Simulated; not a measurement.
**Run report: NbRh, single-point calculation (part 1 of 2)**

System: NbRh (2 atoms in the cell).
Method: DFT, r2SCAN, PAW with the program's default frozen-core files, scalar-relativistic, spin-polarised.

The structure derives from an entry of the Crystallography Open Database. It belongs to a series of runs on one base structure; here: free moments from the typed start, PAW files. Figures and captions count atoms from 1; the log counts them from 0 in places.

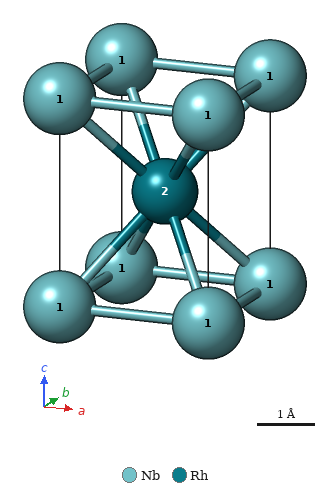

**Figure 1.** The structure (ball-and-stick view of the cell of the calculation, seen slightly off an axis; atoms are numbered from 1 in the order of the input).

## Input
```yaml
crystal:
  lattice:
    - [2.842, 0.0, 0.0]
    - [0.0, 2.842, 0.0]
    - [0.0, 0.0, 3.809]
  atoms:
    - { symbol: Nb, position: [0.0, 0.0, 0.0], spin: 1.0 }
    - { symbol: Rh, position: [0.5, 0.5, 0.5], spin: 1.0 }
magnetization:
  spin_polarized: true
kpoints:
  mp_grid: { grid: [14, 14, 10] }
scf:
  occupations: { method: fermi_dirac, width: 0.03 }
  lower_state_search: "off"
hamiltonian:
  xc: r2scan
  pseudopotentials: { kind: paw }
output:
  forces: true
  stress: true
  eigenvalues: true
  populations: true
  dos: { projected: true, de: 0.1, e_range: [-8, 5] }
  write_density: true
  write_potential: true
  elf: true
  volumetric_format: npy
```

Hardware: 1 thread of Arm Neoverse V1, 24 GiB of memory available, shared host.

Run as:
```bash
dft run input.yaml --threads 1 --pin off --max-ram 3072MiB --backend cpu --events-out ev --progress --plain --runs-dir out
```

## The program's output
```
Engine: dft, aarch64-unknown-linux-gnu
Pseudopotentials: kind: paw
Pseudopotential: Nb, paw, valence charge 13, recommended cutoff 500 eV (meta_gga), Nb.paw
Pseudopotential: Rh, paw, valence charge 17, recommended cutoff 500 eV (meta_gga), Rh.paw
Functional definition: r2SCAN
  parameter k0 = 0.174
  parameter k1 = 0.065
  parameter a1 = 4.9479
  exchange = r2scan_x(k0 = k0, k1 = k1, a1 = a1)
  correlation = r2scan_c
Crystal: 2 atoms, lattice volume = 30.765 Å³
Basis set: ecut = 500 eV, 773 PW (Γ), exchange–correlation on 96×96×120 points (64 copies of the dense FFT grid, shifted against one another)
Bands: 20, of which v1, the nominal top of the filled ones, is band 15 counted from 1 (14 counted from 0)
Symmetry: 16 space group operations
Space group: P4/mmm (ITA 123), of the structure as read, at distance tolerance 3.1e-5 Å
Magnetic group: BNS 123.339 (UNI 999), of the structure as read, at distance tolerance 3.1e-5 Å
k-points: 216 of 1960
Non-local potential: Nb, projectors of the file, l = 0: 3, l = 1: 2, l = 2: 2, l = 3: 1
Non-local potential: Rh, projectors of the file, l = 0: 3, l = 1: 2, l = 2: 2, l = 3: 1
PAW form: soft (Blöchl's): semilocal exchange-correlation on the pseudo side does not see the compensation charge
PAW frozen core: Nb, regenerated for the run's functional (the file was generated under x = pbe(κ = 0.804, μ = 0.2195149727645171), c = pbe(β = 0.06672455060314922))
PAW frozen core: Rh, regenerated for the run's functional (the file was generated under x = pbe(κ = 0.804, μ = 0.2195149727645171), c = pbe(β = 0.06672455060314922))
PAW one-centre angular grid: Nb, 590 points (default); XC on 160 Gauss nodes
PAW one-centre angular grid: Rh, 590 points (default); XC on 160 Gauss nodes
Initial density: superposition of atomic densities (chi_scale 0.1, normalization cell)
Starting moments: Σ|m| = 2 μB on 2 of 2 sites
Initial wavefunctions: pseudopotential atomic-orbital guess
Functional: x = r2scan, c = r2scan; τ floored in thin density (d = 2e-4 eV/Å³)
SCF iter   1: F=-10978.762895 eV  HF=-10980.222775 eV  |F-HF|=1.46e0  |Δ(HF+E_count)|=         —  Δρ=8.70e-2 (↑8.70e-2 ↓3.85e-2)  dr2=2.80e0  dr2_τ=7.08e-2  dr2_m=6.69e-1  M=0.508 μB ∫|m|=0.511 μB  β_m=0.30  ethr=3.10e-3  ⟨swp⟩=4.7  Hψ=36895  notcnv=0
preconditioner: auto → none  [metal: Δε(μ)=0.003 eV  Ē_g=6.901 eV  σ=0.030 eV  W_gap=0.03  n_scr=6 (ndim 8)  ℏωp=25.0 eV  f_vac=0.000  D(μ)=1.57/eV (n_scr^D=14)  sad-step TF]
SCF iter   2: F=-10979.265956 eV  HF=-10979.826657 eV  |F-HF|=5.61e-1  |Δ(HF+E_count)|=   3.96e-1  Δρ=6.22e-2 (↑6.22e-2 ↓3.10e-2)  dr2=1.45e0  dr2_τ=1.55e-2  dr2_m=3.79e-1  M=0.416 μB ∫|m|=0.423 μB  β_m=0.30  ethr=3.10e-3  ⟨swp⟩=2.1  Hψ=16267  notcnv=0  defer=164  κ⁻¹=1.0e0(r=1)
SCF iter   3: F=-10979.424250 eV  HF=-10979.683717 eV  |F-HF|=2.59e-1  |Δ(HF+E_count)|=   1.43e-1  Δρ=3.59e-2 (↑3.59e-2 ↓2.47e-2)  dr2=4.73e-1  dr2_τ=2.40e-2  dr2_m=1.93e-1  M=0.398 μB ∫|m|=0.398 μB  β_m=0.30  ethr=3.10e-3  ⟨swp⟩=2.5  Hψ=18071  notcnv=0  defer=164  κ⁻¹=6.7e-2(r=2)
SCF iter   4: F=-10979.771849 eV  HF=-10979.696968 eV  |F-HF|=7.49e-2  |Δ(HF+E_count)|=   1.33e-2  Δρ=2.24e-2 (↑2.24e-2 ↓2.11e-2)  dr2=3.32e-2  dr2_τ=4.88e-3  dr2_m=1.20e-1  M=0.309 μB ∫|m|=0.312 μB  β_m=0.30  ethr=1.58e-3  ⟨swp⟩=2.0  Hψ=14884  notcnv=0  defer=168  κ⁻¹=9.8e-4(r=3)
SCF iter   5: F=-10979.776865 eV  HF=-10979.751593 eV  |F-HF|=2.53e-2  |Δ(HF+E_count)|=   5.46e-2  Δρ=1.97e-2 (↑1.32e-2 ↓1.97e-2)  dr2=2.01e-2  dr2_τ=1.71e-3  dr2_m=7.36e-2  M=0.243 μB ∫|m|=0.246 μB  β_m=0.30  ethr=1.11e-4  ⟨swp⟩=2.1  Hψ=19179  notcnv=0  defer=167  κ⁻¹=3.8e-4(r=4)
SCF iter   6: F=-10979.793161 eV  HF=-10979.770253 eV  |F-HF|=2.29e-2  |Δ(HF+E_count)|=   1.87e-2  Δρ=1.28e-2 (↑1.28e-2 ↓1.26e-2)  dr2=2.37e-4  dr2_τ=7.71e-4  dr2_m=4.55e-2  M=0.189 μB ∫|m|=0.193 μB  β_m=0.30  ethr=6.69e-5  ⟨swp⟩=2.4  Hψ=17078  notcnv=0  defer=167  κ⁻¹=2.0e-5(r=5)
SCF iter   7: F=-10979.796459 eV  HF=-10979.782012 eV  |F-HF|=1.44e-2  |Δ(HF+E_count)|=   1.18e-2  Δρ=9.95e-3 (↑9.87e-3 ↓9.95e-3)  dr2=3.30e-5  dr2_τ=3.68e-4  dr2_m=2.77e-2  M=0.151 μB ∫|m|=0.156 μB  β_m=0.30  ethr=7.91e-7  ⟨swp⟩=2.0  Hψ=16447  notcnv=0  defer=167  κ⁻¹=3.7e-6(r=6)
SCF iter   8: F=-10979.798412 eV  HF=-10979.789420 eV  |F-HF|=8.99e-3  |Δ(HF+E_count)|=   7.41e-3  Δρ=7.80e-3 (↑7.62e-3 ↓7.80e-3)  dr2=2.40e-5  dr2_τ=2.10e-4  dr2_m=1.68e-2  M=0.124 μB ∫|m|=0.128 μB  β_m=0.30  ethr=1.10e-7  ⟨swp⟩=2.0  Hψ=14815  notcnv=0  defer=167  κ⁻¹=4.2e-7(r=7)
SCF iter   9: F=-10979.799660 eV  HF=-10979.794038 eV  |F-HF|=5.62e-3  |Δ(HF+E_count)|=   4.62e-3  Δρ=6.07e-3 (↑5.93e-3 ↓6.07e-3)  dr2=1.24e-5  dr2_τ=1.22e-4  dr2_m=1.01e-2  M=0.102 μB ∫|m|=0.106 μB  β_m=0.45  ethr=8.01e-8  ⟨swp⟩=2.3  Hψ=15444  notcnv=0  defer=167
Mixer restart at iter 9: flushing history
spin-set hold released at iteration 9 (site moments contracting): the magnetisation degrees of freedom join the quasi-Newton model from the next iteration; the mixer history was flushed
SCF iter  10: F=-10979.800754 eV  HF=-10979.798062 eV  |F-HF|=2.69e-3  |Δ(HF+E_count)|=   4.02e-3  Δρ=3.95e-3 (↑3.90e-3 ↓3.95e-3)  dr2=1.43e-5  dr2_τ=6.45e-5  dr2_m=4.34e-3  M=0.077 μB ∫|m|=0.082 μB  β_m=1.04  ethr=4.12e-8  ⟨swp⟩=2.4  Hψ=16083  notcnv=0  defer=167  κ⁻¹=1.0e0(r=1)
SCF iter  11: F=-10979.802177 eV  HF=-10979.801782 eV  |F-HF|=3.95e-4  |Δ(HF+E_count)|=   3.72e-3  Δρ=5.42e-4 (↑3.99e-4 ↓5.42e-4)  dr2=8.80e-5  dr2_τ=4.90e-6  dr2_m=4.53e-5  M=0.020 μB ∫|m|=0.025 μB  β_m=1.20  ethr=4.12e-8  ⟨swp⟩=3.0  Hψ=19355  notcnv=0  defer=167  κ⁻¹=1.4e-2(r=2)
SCF iter  12: F=-10979.802311 eV  HF=-10979.802019 eV  |F-HF|=2.92e-4  |Δ(HF+E_count)|=   2.38e-4  Δρ=3.19e-4 (↑2.76e-4 ↓3.19e-4)  dr2=2.51e-5  dr2_τ=2.22e-6  dr2_m=1.78e-5  M=0.014 μB ∫|m|=0.017 μB  β_m=0.30  ethr=4.12e-8  ⟨swp⟩=2.0  Hψ=15385  notcnv=0  defer=164  κ⁻¹=3.2e-3(r=3)
SCF iter  13: F=-10979.802390 eV  HF=-10979.802275 eV  |F-HF|=1.15e-4  |Δ(HF+E_count)|=   2.56e-4  Δρ=1.32e-4 (↑1.21e-4 ↓1.32e-4)  dr2=2.06e-6  dr2_τ=1.94e-7  dr2_m=3.13e-6  M=0.003 μB ∫|m|=0.007 μB  β_m=0.30  ethr=4.12e-8  ⟨swp⟩=2.1  Hψ=15081  notcnv=0  defer=164  κ⁻¹=2.5e-4(r=4)
SCF iter  14: F=-10979.802398 eV  HF=-10979.802362 eV  |F-HF|=3.62e-5  |Δ(HF+E_count)|=   8.69e-5  Δρ=9.81e-5 (↑9.42e-5 ↓9.81e-5)  dr2=4.48e-7  dr2_τ=1.10e-7  dr2_m=2.26e-6  M=0.002 μB ∫|m|=0.005 μB  β_m=0.30  ethr=6.85e-9  ⟨swp⟩=2.0  Hψ=15035  notcnv=0  defer=164  κ⁻¹=6.7e-5(r=5)
SCF iter  15: F=-10979.802403 eV  HF=-10979.802399 eV  |F-HF|=3.79e-6  |Δ(HF+E_count)|=   3.73e-5  Δρ=7.25e-5 (↑6.94e-5 ↓7.25e-5)  dr2=2.65e-8  dr2_τ=3.75e-8  dr2_m=1.41e-6  M=0.001 μB ∫|m|=0.003 μB  β_m=0.30  ethr=3.33e-10  ⟨swp⟩=8.2  Hψ=57700  notcnv=0  κ⁻¹=9.0e-6(r=6)
SCF iter  16: F=-10979.802405 eV  HF=-10979.802404 eV  |F-HF|=2.84e-7  |Δ(HF+E_count)|=   5.46e-6  Δρ=2.51e-5 (↑2.28e-5 ↓2.51e-5)  dr2=1.28e-8  dr2_τ=2.99e-9  dr2_m=1.58e-7  M=0.000 μB ∫|m|=0.001 μB  β_m=0.65  ethr=8.83e-11  ⟨swp⟩=9.5  Hψ=59137  notcnv=0  κ⁻¹=2.9e-6(r=7)
SCF iter  17: F=-10979.802405 eV  HF=-10979.802405 eV  |F-HF|=1.85e-7  |Δ(HF+E_count)|=   3.41e-7  Δρ=8.70e-6 (↑8.70e-6 ↓7.62e-6)  dr2=8.43e-9  dr2_τ=5.00e-10  dr2_m=1.41e-8  M=-0.000 μB ∫|m|=0.000 μB  β_m=1.20  ethr=4.26e-11  ⟨swp⟩=9.0  Hψ=56737  notcnv=0  κ⁻¹=2.4e-6(r=8)
iter 18 did not close the SCF: its close was put off for a magnetic moment that had not settled (scf_convergence_deferred on its scf_iter line)
SCF iter  18: F=-10979.802405 eV  HF=-10979.802405 eV  |F-HF|=1.40e-8  |Δ(HF+E_count)|=   1.98e-7  Δρ=1.15e-6 (↑1.15e-6 ↓1.07e-6)  dr2=4.57e-10  dr2_τ=1.39e-11  dr2_m=5.77e-11  M=-0.000 μB ∫|m|=0.000 μB  β_m=1.20  ethr=2.81e-11  ⟨swp⟩=7.4  Hψ=47352  notcnv=0  κ⁻¹=2.1e-7(r=8)
SCF iter  19: F=-10979.802405 eV  HF=-10979.802405 eV  |F-HF|=2.44e-9  |Δ(HF+E_count)|=   1.23e-8  Δρ=5.25e-7 (↑5.25e-7 ↓5.06e-7)  dr2=1.06e-10  dr2_τ=3.13e-12  dr2_m=1.30e-11  M=-0.000 μB ∫|m|=0.000 μB  ethr=1.52e-12  ⟨swp⟩=4.0  Hψ=41206  notcnv=0
WARN: the starting moments were not kept: the SCF closed with an absolute magnetisation of 1.3e-5 μB, where they sum to 2 μB in size (2 sites). That is at most 0.1 of that sum. Measured as dr2_m measures the in/out step, that magnetisation stands 8.7e-11 eV from none, at or under the dr2_threshold of 1.0e-7 eV: it is no larger than a step whose dr2_m would equal this threshold. The system may hold no moment; this SCF shows only that its start led to no more than that. To try another start: raise the starting moments (crystal.atoms[].spin, magnetization.per_species, magnetization.initial_magnetization, or on a non-collinear deck that types none of these the spinor_matrix: blocks that start its atoms; where the total moment is fixed, keep their sum and leave initial_magnetization as it is; typed ones take the place of any that the run laid by itself, positive ones on a crystal's lanthanoids without a Hubbard term where scf.initial_density.shell_occupations: [] is typed) or, if the notice of its spin-set hold's release reads "site moments contracting" or "site moments show no strong build", lengthen the hold (scf.mixing.spin_hold: { on: { confirm: 4 } }). Each may lead to a state that holds a moment. A second SCF, from the converged charge density, with the starting moments and any scf.initial_density.shell_occupations laid on it anew, would have followed, and was not run: the deck does not ask for one (magnetization.retry_lost_moments is false, the default). To let it run, set magnetization.retry_lost_moments: true and run the deck again, where that key's refused combinations let it; where memory then withholds it, that run's warning says so.
SCF 1 converged in 19 iterations: F = -10979.802405 eV  dr2 = 1.06e-10
  greatest PAW one-centre occupation: 1.000 electrons in one spin orbital (limit 2), on the Nb atom at site 0 (counted from 0), in its partial waves of l = 0
```

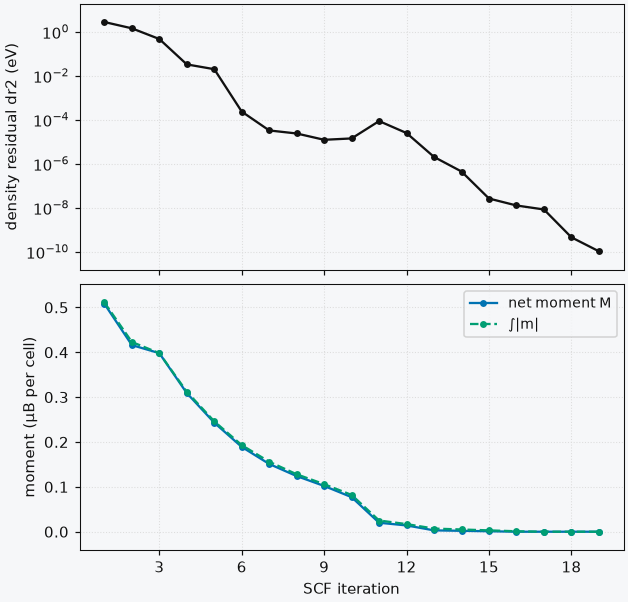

**Figure 2.** Convergence of the self-consistent field: density residual dr2 and magnetic moment against the SCF iteration. The residual comes down, with one marked jump up, by a factor of about 6, at step 11. The net moment goes from 0.5 to 0.0 μB per cell, and ∫|m| falls to zero.

Run time: the run behind this (2 atoms in its input) took 95 s on one thread of Arm Neoverse V1. The machine was shared, and the program was a development build.
